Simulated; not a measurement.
## Electronic structure of BN in real space

Input

```
crystal:
  lattice:
    - [1.3029276316, 0.7522456188, 3.2955578494]
    - [-1.3029276316, 0.7522456188, 3.2955578494]
    - [0.0, -1.5044912377, 3.2955578494]
  atoms:
    - { symbol: B, position: [0.9947185001, 0.9947185001, 0.9947185001] }
    - { symbol: "N", position: [0.3365786723, 0.3365786723, 0.3365786723] }
basis:
  ecutwfc: 520.0
kpoints:
  mp_grid: { grid: [12, 12, 12] }
hamiltonian:
  xc: pbe
  pseudopotentials: { kind: paw, paw: { folder: soft_1 } }
  dispersion: d3bj
scf:
  occupations: { method: gaussian, width: 0.05 }
output:
  forces: true
  stress: true
  eigenvalues: true
  write_density: true
  write_potential: true
  elf: true
  volumetric_format: npy
```

Command:

```sh
dft run input.yaml --threads 1 --pin off --max-ram 2048MiB --backend cpu --events-out ev --progress --plain --runs-dir out
```

Below, planes, directions and counts refer to the conventional cell (a = 2.61 Å, b = 2.61 Å, c = 9.89 Å, α = 90.00°, β = 90.00°, γ = 120.00°).

Space group R3m; a structure from a database of computed crystals, not necessarily the ambient phase; changed on purpose from its base cell (mode 4 frozen in at -0.049 Å, equal normal strain along x and y +0.0400); not relaxed (largest force 1.1 eV/Å); computed pressure about −24 GPa in this cell; PAW files of the earlier set (soft_1).

These are results of DFT PBE+D3(BJ), scalar-relativistic, plane waves, PAW, not measurements.

Core electrons are frozen (PAW), and the valence fields are smoothed inside the atomic spheres.

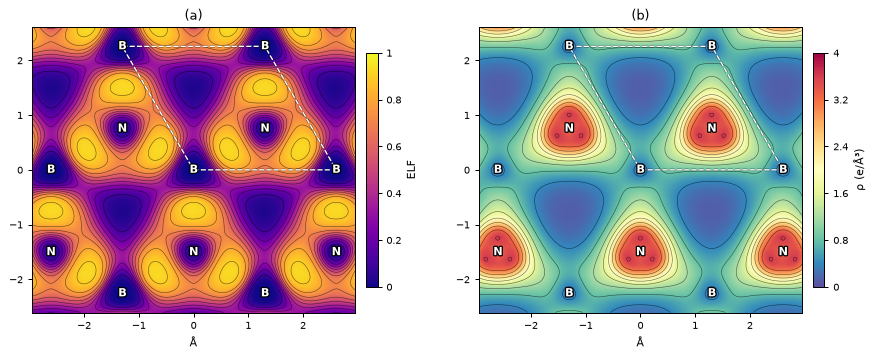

Figure 1. (a) ELF; (b) valence electron density on the (001) plane of the conventional cell.

> Interpret the plot.

- The section cuts through B and N sites.
- B–N (1.51 Å): ρ at the midpoint is about 1.6 e/Å³; the ELF peaks at about 0.95 between the atoms (a polar covalent bond).
- Between the atoms the lowest density in this plane is 0.11 e/Å³.

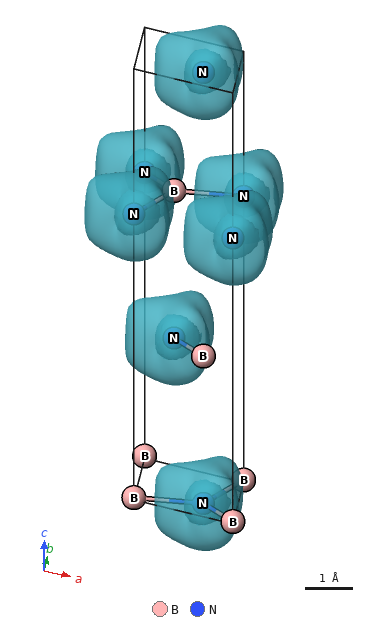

Figure 2. Isosurface of the ELF at 0.7 (cyan), seen at an oblique angle. Core shells and regions of very low density are left out. Sticks mark near contacts.

> Identify the bonds, lone pairs and shells in this picture.

At this value the surface marks out three regions on N in which the atom's valence shell and bonds are merged, counted in one cell of 6 atoms. Any copies at cell faces, edges or corners count once.

> Metal or insulator at this level of theory?

It is gapped, with a Kohn–Sham gap of 3.8 eV on the k-point mesh, an upper bound to the gap of this method.

Cost: the PBE+D3(BJ) single point behind this (2 atoms in its input) took 4.3 s of wall time on one thread of Intel Xeon Platinum 8488C (Sapphire Rapids), with a peak memory of 0.4 GiB. The host was shared with other jobs. The program was a development build.
